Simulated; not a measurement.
# The band structure of Sn

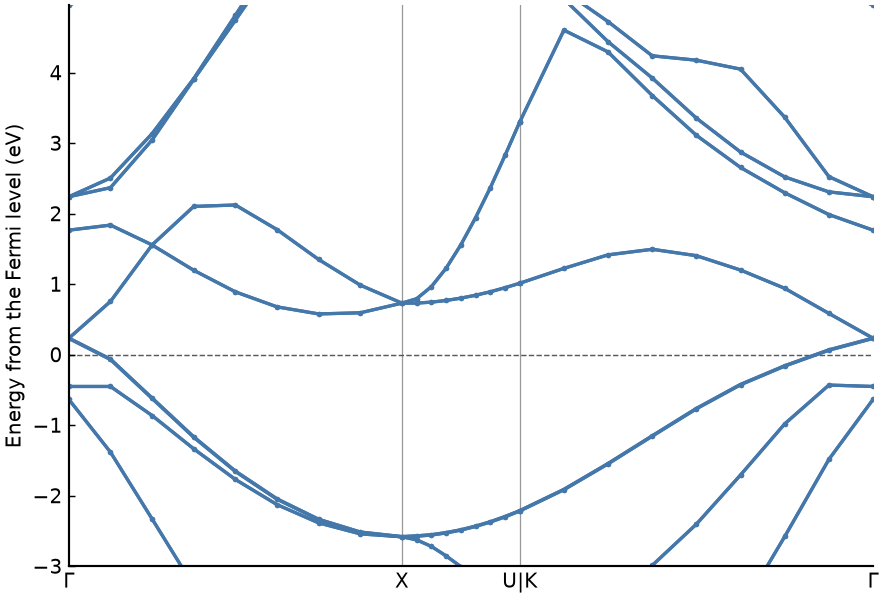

Sn in the cubic space group Fd3̄m, a = 6.467 Å. The plot shows bands computed with PBE and spin–orbit coupling (a plane-wave cutoff of 280 eV and 12 × 12 × 12 k-points). Dots are the computed points. Zero is the Fermi level.

There is no gap: one band passes through the Fermi level on the path, each holding both spins. It runs from −2.58 eV at X to 0.23 eV at Γ.

Run time: 4.5 s on 4 threads of AMD EPYC 9B14 (Zen 4), shared host (SCF and bands, PBE, spin-orbit, Sn, 2 atoms, k-mesh 12×12×12, cutoff 280 eV).
